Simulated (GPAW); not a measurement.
# Cost against accuracy in the optics of NaI, part 2 of 2

Aim: to see which settings the spectrum of NaI depends on, and what each costs.

GPAW 26.7.0; DFT, LDA, plane-wave PAW (GPAW data sets), scalar-relativistic, RPA, optical limit.

So far. Step 7 (Local-field cutoff, 130 eV): ε∞ goes from 3.19 to 3.18, the main peak stays at 5.94 eV and the centre of weight of the strongest loss peak stays at 13.5 eV, at about the same cost with the bands' step included (this step alone took 52 s, against 30 s).

## 9. Coarser mesh, 8×8×8

A change of the response mesh tests the sum over the zone.

This step: DFT, LDA, plane-wave PAW (GPAW data sets), scalar-relativistic, bands at fixed density (GPAW 26.7.0).

File nscf.py:

```python
from ase.dft.bandgap import bandgap
from gpaw import GPAW, FermiDirac

calc = GPAW('gs.gpw').fixed_density(kpts={'size': (8, 8, 8), 'gamma': True}, nbands=47, convergence={'bands': 41},
                                    occupations=FermiDirac(0.001), txt='nscf.txt')
print('gap (eV)', bandgap(calc, output=None)[0])
print('direct gap (eV)', bandgap(calc, direct=True, output=None)[0])
print('top band over the Fermi level (eV)', min(calc.get_eigenvalues(kpt=k)[40] for k in range(len(calc.get_ibz_k_points()))) - calc.get_fermi_level())
calc.write('full.gpw', mode='all')
```

Launch:

```sh
> OMP_NUM_THREADS=1 python nscf.py
```

Numbers of over 12 decimals in the logs are rounded to 6 here.

The program printed:

```text
Diagonalizing LCAO Hamiltonian
Converting LCAO to pw mode
convergence criteria:
- Maximum integral of absolute [eigenst]ate change: 4e-08 eV^2 / valence electron
maximum number of iterations: 150

SCF iterations
|iter     |      energy | eigst |  dens |
|iter:   1||             | +3.76 |       |
|iter:   2||             | +2.39 |       |
|iter:   3||             | +1.39 |       |
[...]
|iter:  12||             | -6.51 |       |
|iter:  13||             | -7.02 |       |
|iter:  14||             | -7.50c|       |
SCF steps: 14
  __  _  _
 | _ |_)|_||  |
 |__||  | ||/\| - 26.7.0

Versions:
  Python: 3.12.14
  ASE:    3.29.0
  Numpy:  2.5.5
  Scipy:  1.18.1
  Libxc:  7.0.0

Input parameters:
  mode=PW(ecut=450.000000),
  convergence={'bands': 41},
  gpts=array([24, 24, 24]),
  kpts=MonkhorstPack(size=(8, 8, 8), gamma=True),
  maxiter=150,
  nbands=47,
  occupations=Occupations(name='fermi-dirac', width=0.001, fixmagmom=False),
  parallel={},
  xc=XC(name='LDA')

--- standard output ---
gap (eV) 3.344700
direct gap (eV) 3.344700
top band over the Fermi level (eV) 30.764928
```

The job ended after 53 s (1 thread of Arm Neoverse V1, shared host; peak memory 0.18 GiB).

Against step 3 (now k-mesh 8×8×8), the gap on the k-mesh stays at 3.34 eV.

## 10. Dielectric function on the coarser mesh, 8×8×8

The spectrum is a sum over the zone, so the mesh is the first thing to converge.

This step: DFT, LDA, plane-wave PAW (GPAW data sets), scalar-relativistic, RPA, optical limit (GPAW 26.7.0).

File df.py:

```python
from gpaw.response.df import DielectricFunction

df = DielectricFunction('full.gpw', frequencies={'type': 'nonlinear', 'domega0': 0.03, 'omega2': 8},
                        ecut=50,
                        eta=0.1,
                        nbands=41,
                        txt='df.txt')
for direction in ['x']:
    df.get_dielectric_function(xc='RPA', direction=direction, filename=f'df_{direction}.csv')
```

Launch:

```sh
> OMP_NUM_THREADS=1 python df.py
```

The program printed:

```text
Using integrator: PointIntegrator
NonLinearFrequencyDescriptor(from 0.000 to 58.501 eV, 485 points)
Nonperiodic BCs:  [False False False]
Using integrator: PointIntegrator
NonLinearFrequencyDescriptor(from 0.000 to 58.501 eV, 485 points)
Nonperiodic BCs:  [False False False]

Calculating chi0 body with:
    Ground state adapter containing:
    Number of spins: 1
    Number of kpoints: 512
    Number of irreducible kpoints: 29
    Number of completely occupied states: 7
    Number of partially occupied states: 7

    Linear response parametrization:
    q_c: [0.0, 0.0, 0.0]
[...]
Calculating chi0 optical extensions with:
    Ground state adapter containing:
    Number of spins: 1
    Number of kpoints: 512
    Number of irreducible kpoints: 29
    Number of completely occupied states: 7
    Number of partially occupied states: 7

    Linear response parametrization:
    Number of frequency points: 485
    Planewave cutoff: 50.0
    Number of bands: 41
    Number of planewaves: 59
    Broadening (eta): 0.1
Integrating chi0 head and wings.

Symmetries of q_c:
    Direct symmetries (Uq -> q): 48
    Indirect symmetries (TUq -> q): 0
In total 48 allowed symmetries.

29 groups of equivalent kpoints. 94.3359375% reduction.

Integral kind: spectral function wings
```

Run time: 8.1 s. Hardware: 1 thread; peak memory 0.28 GiB.

This step gave:

```
electronic dielectric constant ε∞, mean over x, y and z (by symmetry where fewer were run) : 3.193
main peak of Im epsilon, first axis                                                        : 5.706 eV
centre of weight of the strongest loss peak in the window                                  : 12.91 eV
```

The Im ε has structure finer than the step of the table below, so its rows give means over 2 eV, whole bins alone (the curve runs from 0 to 19.9 eV). Peaks (eV: height): base run 5.9: 5.67, 7.4: 3.72; dielectric function on the coarser mesh, 8×8×8 5.7: 6.37, 7.4: 3.85, 8.1: 3.87.

The runs together. Im ε against photon energy; means over each step:

```tsv
photon energy (eV)	base run	dielectric function on the coarser mesh, 8×8×8
2	0.0322	0.0333
4	0.814	0.833
6	3.98	4.01
8	3.30	3.26
10	1.94	1.92
12	0.781	0.776
14	0.509	0.508
16	0.531	0.543
18	0.395	0.394
```

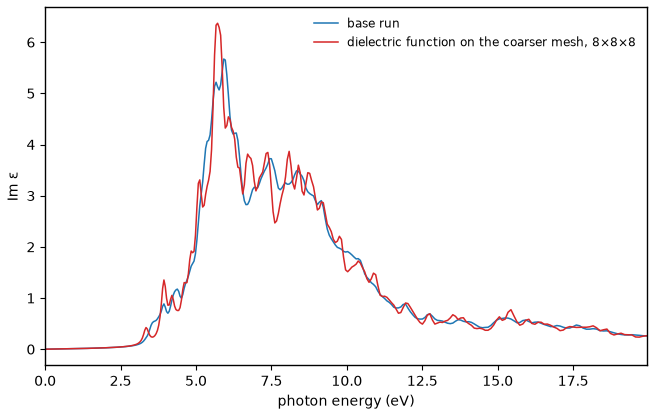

Im ε against photon energy.

ε∞ stays at 3.19, the main peak goes from 5.94 to 5.71 eV and the centre of weight of the strongest loss peak goes from 13.5 to 12.9 eV, in 21 % of the base run's time with the bands' step included (this step alone took 8.1 s, against 30 s).

## 11. The ladder

Times include the step that made the bands; memory is that of the last step alone.

Times are for 1 thread of Arm Neoverse V1, shared host. The runs compared:

```tsv
no.	run	electronic dielectric constant ε∞, mean over x, y and z (by symmetry where fewer were run)	centre of weight of the strongest loss peak in the window (eV)	main peak of Im epsilon, first axis (eV)	time	memory (GiB)
1	dielectric function, RPA	3.191	13.54	5.940	4.8 min	0.29
2	tetrahedron sum	3.187	13.68	5.888	4.9 min	0.3
3	broadening, 0.3 eV	3.187	14.04	5.895	4.8 min	0.29
4	local-field cutoff, 130 eV	3.184	13.52	5.942	5.2 min	1.7
5	ALDA kernel	3.467	13.87	5.612	4.9 min	0.65
6	dielectric function on the coarser mesh, 8×8×8	3.193	12.91	5.706	61 s	0.28
```

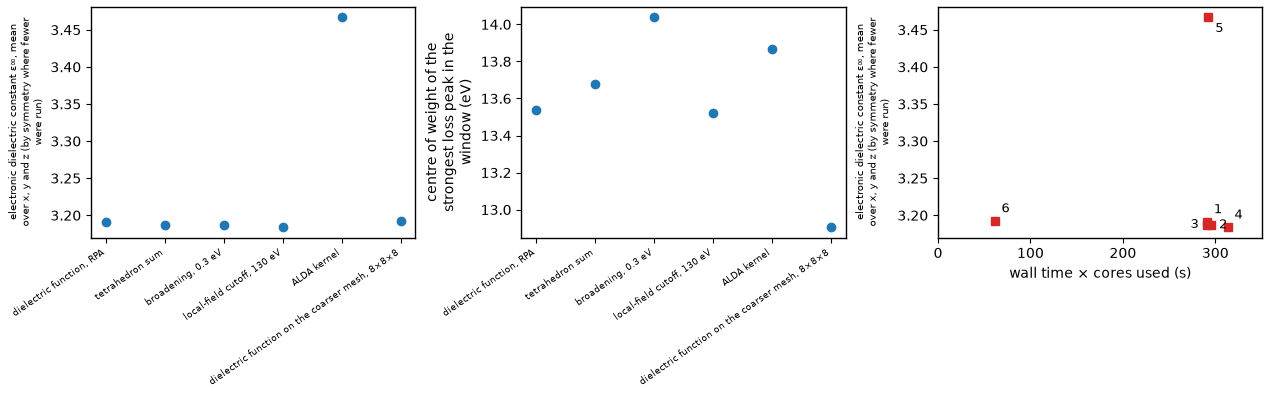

The series as plots; the last panel sets the first result against cost, with the runs numbered as in the table.

## 12. Summary of results

| Quantity | Value |
| --- | --- |
| electronic dielectric constant ε∞, mean over x, y and z (by symmetry where fewer were run) (RPA) | 3.19 |
| main peak of Im epsilon, first axis | 5.94 eV |
| centre of weight of the strongest loss peak in the window, first axis | 13.5 eV |

**Reading.** ε∞ moves most in “ALDA kernel” (+9 %). It changes by under 1 % in “local-field cutoff, 130 eV”, “tetrahedron sum”, “broadening, 0.3 eV” and “dielectric function on the coarser mesh, 8×8×8”. On the mesh the gap is 3.34 eV and the least direct gap 3.34 eV. Across the runs of step 11 the electronic dielectric constant ε∞, mean over x, y and z (by symmetry where fewer were run) runs from 3.18 (local-field cutoff, 130 eV) to 3.47 (ALDA kernel), while the wall time spans a factor of 5.1. In the base spectrum excitons and phonon-assisted transitions are missing; LDA gaps are as a rule too small, which pulls the onset down and ε∞ up. Spin-orbit coupling is left out although heavy atoms are present. The sum runs over mesh points, so small or evenly spaced maxima can still be ripples of the mesh.

[Machine, clock and banner lines and Python warnings are left out of the logs.]

[Logs are printed without paths, hosts, clocks, repeated set-up lines and the standing remarks that a program may print on its own settings, such as how far it seeks lower states.]

[Hosts, paths, dates, database ids (printed as entryN), source tags and the programs' standing remarks are cut or masked in the printed files.]
